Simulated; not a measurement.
# HfO₂: from ε₂ to the dielectric constant ε∞

HfO₂, monoclinic, space group P2₁/c (No. 14), with a = 5.118 Å, b = 5.186 Å, c = 5.284 Å and β = 99.4°. The run used LDA, from independent transitions between the bands, on a mesh of 4 × 4 × 4 k-points, with Gaussian lines of 0.25 eV full width. The field points along x.

By the Kramers–Kronig relation, ε₂ at all energies fixes ε₁ at zero, which with the ions held still is ε∞.

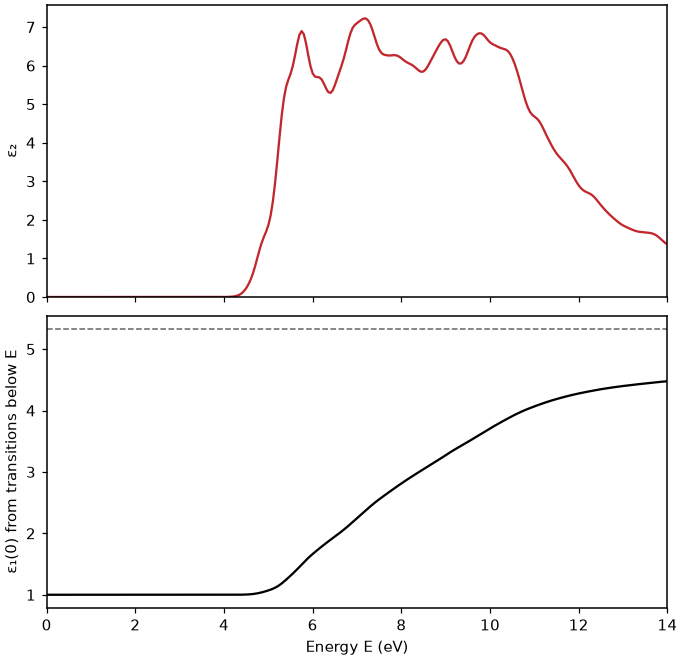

The lower curve adds up the transitions by ε₁(0) = 1 + (2/π) ∫ ε₂(E)/E dE, from zero to the energy on the axis. The dashed line marks where the run's own curve of ε₁ starts, 5.33. Half of what exceeds 1 is reached at 8.8 eV; transitions above 12 eV add 1.05. The integral ends at 4.48; the missing 0.85 belongs to transitions beyond the plot. Weighted with E instead of 1/E, the same integral counts electrons: up to 14 eV it comes to 6.2 electrons for each HfO₂.

Without local fields ε∞ as a rule comes out larger than with them. The attraction between electron and hole is left out; it would move strength to lower energies. Since LDA tends to underestimate gaps, a measured ε∞ is probably lower. Spin–orbit coupling, sizeable for Hf, isn't included.

Unless a measurement is named, the values are calculated.

Cost of the run (SCF and optical response, LDA, HfO2, 12 atoms, k-mesh 5×5×5, cutoff 420 eV, dense mesh 4×4×4): 2.3 min of wall time on 4 threads of Arm Neoverse V2, shared host.
